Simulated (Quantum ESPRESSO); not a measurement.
# BaO (Fm-3m): from Born charge to LO-TO splitting

Wanted: the LO mode of BaO (Fm-3m) from the TO mode and the field response.

Program: Quantum ESPRESSO 7.5. Level of theory: DFT LDA, scalar-relativistic, plane waves, PseudoDojo norm-conserving pseudopotentials. Results are calculated unless marked as measured.

The database entry behind the starting cell differs from later determinations by our own check (0.1 to 0.3 % short, probably kX units), so it need not match the best structure at ambient conditions.

### 1. The relaxed structure

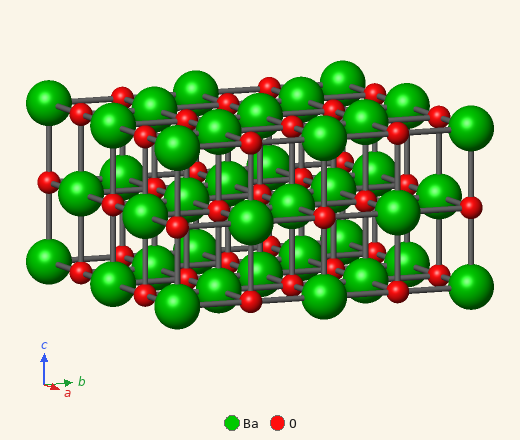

The cell as given, slightly off an axis (barium green, oxygen red). 2×2×1 cells are drawn. This picture shows the conventional cell, with its axes. Some periodic images of atoms are drawn too.

Coordinates:

```cif
data_structure
_symmetry_space_group_name_H-M 'P 1'
_symmetry_Int_Tables_number 1
_cell_length_a 3.8484
_cell_length_b 3.8484
_cell_length_c 3.8484
_cell_angle_alpha 60.000
_cell_angle_beta 60.000
_cell_angle_gamma 60.000
_cell_volume 40.30
loop_
_atom_site_label
_atom_site_type_symbol
_atom_site_fract_x
_atom_site_fract_y
_atom_site_fract_z
_atom_site_occupancy
Ba1 Ba 0.00000 0.00000 0.00000 1
O2 O 0.50000 0.50000 0.50000 1
```

This is the cell after its relaxation at this level of theory, not the database cell from which that began.

### 2. What the response run gave

A linear-response run on the relaxed cell, with the response to an electric field; only its zone-centre results are used. Cutoff 72 Ry, k mesh 8×8×8.

The log of the run:

```text
[banners, grids, parts of the stress and lines that vanish by symmetry left out]
Program PHONON v.7.5
     Reading xml data from directory:

[...]
Exchange-correlation= PW
                           (   1   4   0   0   0   0   0)
[...]
kinetic-energy cut-off    =      72.0000  Ry
     charge density cut-off    =     288.0000  Ry
     convergence threshold     =      1.0E-18
[...]
Exchange-correlation= PW
                           (   1   4   0   0   0   0   0)
[...]
q = (   0.0000000   0.0000000   0.0000000 )
     49 Sym.Ops. (with q -> -q+G )
     G cutoff =  385.8197  (  22371 G-vectors)     FFT grid: ( 40, 40, 40)
     number of k points=    29
[...]
Mode symmetry, O_h (m-3m)  point group:
[...]
Dielectric constant
[...]
End of electric fields calculation
          Dielectric constant in cartesian axis
          (       4.337995461       0.000000000       0.000000000 )
          (       0.000000000       4.337995461       0.000000000 )
          (       0.000000000       0.000000000       4.337995461 )
          Effective charges (d Force / dE) in cartesian axis without acoustic sum rule applied (asr)
           atom    1  Ba    Mean Z*:        2.80292
      Ex  (        2.80292        0.00000       -0.00000 )
      Ey  (        0.00000        2.80292       -0.00000 )
      Ez  (       -0.00000        0.00000        2.80292 )
           atom    2  O     Mean Z*:       -2.80406
      Ex  (       -2.80406       -0.00000        0.00000 )
      Ey  (        0.00000       -2.80406        0.00000 )
      Ez  (       -0.00000        0.00000       -2.80406 )
          Effective charges Sum: Mean:       -0.00115
[...]
Effective charges (d Force / dE) in cartesian axis with asr applied:
           atom    1  Ba    Mean Z*:        2.80349
[...]
atom    2  O     Mean Z*:       -2.80349
[...]
Representation #   1 modes #   1   2   3
[...]
End of self-consistent calculation
     Convergence has been achieved
     Representation #   2 modes #   4   5   6
[...]
End of self-consistent calculation
     Convergence has been achieved
[...]
Dielectric constant in cartesian axis
          (       4.337995461       0.000000000       0.000000000 )
          (       0.000000000       4.337995461       0.000000000 )
          (       0.000000000       0.000000000       4.337995461 )
          Effective charges (d Force / dE) in cartesian axis without acoustic sum rule applied (asr)
           atom    1  Ba    Mean Z*:        2.80292
      Ex  (        2.80292        0.00000       -0.00000 )
      Ey  (        0.00000        2.80292       -0.00000 )
      Ez  (       -0.00000        0.00000        2.80292 )
           atom    2  O     Mean Z*:       -2.80406
      Ex  (       -2.80406       -0.00000        0.00000 )
      Ey  (        0.00000       -2.80406        0.00000 )
      Ez  (       -0.00000        0.00000       -2.80406 )
          Effective charges Sum: Mean:       -0.00115
[...]
Effective charges (d Force / dE) in cartesian axis with asr applied:
           atom    1  Ba    Mean Z*:        2.80349
[...]
atom    2  O     Mean Z*:       -2.80349
[...]
q = (    0.000000000   0.000000000   0.000000000 )
[...]
freq (    1) =      -0.005507 [THz] =      -0.183685 [cm-1]
     freq (    2) =      -0.005507 [THz] =      -0.183685 [cm-1]
     freq (    3) =      -0.005507 [THz] =      -0.183685 [cm-1]
     freq (    4) =       3.024760 [THz] =     100.895120 [cm-1]
     freq (    5) =       3.024760 [THz] =     100.895120 [cm-1]
     freq (    6) =       3.024760 [THz] =     100.895120 [cm-1]
[...]
Mode symmetry, O_h (m-3m)  point group:
     freq (   1-   3) =         -0.2  [cm-1]   --> T_1u G_15  G_4- I
     freq (   4-   6) =        100.9  [cm-1]   --> T_1u G_15  G_4- I

   JOB DONE.
```

```tsv
quantity	value
cell volume Ω (Å³)	40.301
mass of Ba (u)	137.327
mass of O (u)	15.999
Born charge of Ba, raw (e)	2.803
Born charge of O, raw (e)	-2.804
ε∞	4.338
ω(TO) after the sum rule (cm⁻¹)	100.9
```

### 3. The calculation

The charges must sum to zero over the cell; taking off their mean, -0.001 e, leaves Z* = 2.803 e on Ba. In the polar mode Ba moves against O, so the reduced mass is μ = 137.33 × 16.00 / 153.33 = 14.330 u.

A longitudinal wave builds up a field that adds to the restoring force: ω(LO)² = ω(TO)² + 4π Z*² / (μ Ω ε∞), in Hartree atomic units. With μ = 26121 electron masses and Ω = 271.96 bohr³ the second term is 3.2049e-06 Ha², or 154378 cm⁻² (1 Ha = 219474.6 cm⁻¹).

So ω(LO) = √(10181 + 154378) = 405.7 cm⁻¹, and by the Lyddane-Sachs-Teller relation ε₀ = ε∞ (ω(LO)/ω(TO))² = 70.12.

### 4. Check against the program

The analysis program adds the same non-analytic term to the full matrix, here for q along (1 0 0).

The log of the run:

```text
[banner, memory and clock lines left out]
Program DYNMAT v.7.5

     Reading Dynamical Matrix from file g.dyn
     ...Force constants read
     ...epsilon and Z* read

     Polarizability (A^3 units)
     multiply by 0.473336 for Clausius-Mossotti correction
        10.705123    0.000000    0.000000
         0.000000   10.705123    0.000000
         0.000000    0.000000   10.705123

     IR activities are in (D/A)^2/amu units

# mode   [cm-1]    [THz]      IR
    1     -0.00   -0.0000    0.0000
    2      0.00    0.0000    0.0000
    3      0.00    0.0000    0.0000
    4    100.90    3.0249   12.6542
    5    100.90    3.0249   12.6542
    6    405.66   12.1613   12.6542
```

ε₀ comes from the program's run without a direction of q.

```tsv
quantity	by hand	program
ω(LO) (cm⁻¹)	405.7	405.7
ε₀	70.12	70.12
```

### 5. What came out

| Item | Value |
| --- | --- |
| TO mode | 100.9 cm⁻¹ |
| LO mode | 405.7 cm⁻¹ |
| static dielectric constant | 70.12 |

What this shows: The LO mode of BaO (Fm-3m) lies at 406 cm⁻¹, 305 cm⁻¹ above the TO mode; the formula meets the program within 0.1 cm⁻¹, as it must for a cubic crystal with one polar mode. ω(LO)² − ω(TO)² goes with Z*²/ε∞: an error of 5 % in ε∞ would move the LO mode by 9.2 cm⁻¹, and semilocal functionals tend to overestimate ε∞. These are harmonic values at zero temperature, at the volume of this functional, for the structure held cubic; stability elsewhere in the zone is no part of this calculation.

Measured cost of this study's runs, whether or not they are used above (LDA, BaO, 2 atoms, k-mesh 8×8×8, cutoff 72 Ry), on shared hosts:

| program | run | hardware | runs | wall time |
| --- | --- | --- | --- | --- |
| Quantum ESPRESSO's pw.x | SCF | 4 MPI ranks of Arm Neoverse V2 | 1 | 5.4 s |
| Quantum ESPRESSO's ph.x | phonons by linear response | 4 MPI ranks of Arm Neoverse V2 | 1 | 70 s |
| Quantum ESPRESSO's dynmat.x | zone-centre modes, IR and Raman | 1 thread of Arm Neoverse V2 | 2 | 0.47 s each |

Each time is that of one step. Some steps read the files of earlier runs, which need not all be listed here.

[Host names and launcher messages were left out of these logs when they were recorded.]

[Logs are printed without paths, hosts, clocks, repeated set-up lines and the standing remarks that a program may print on its own settings, such as how far it seeks lower states.]

[Hosts, paths, dates, database ids (printed as entryN), source tags and the programs' standing remarks are cut or masked in the printed files.]
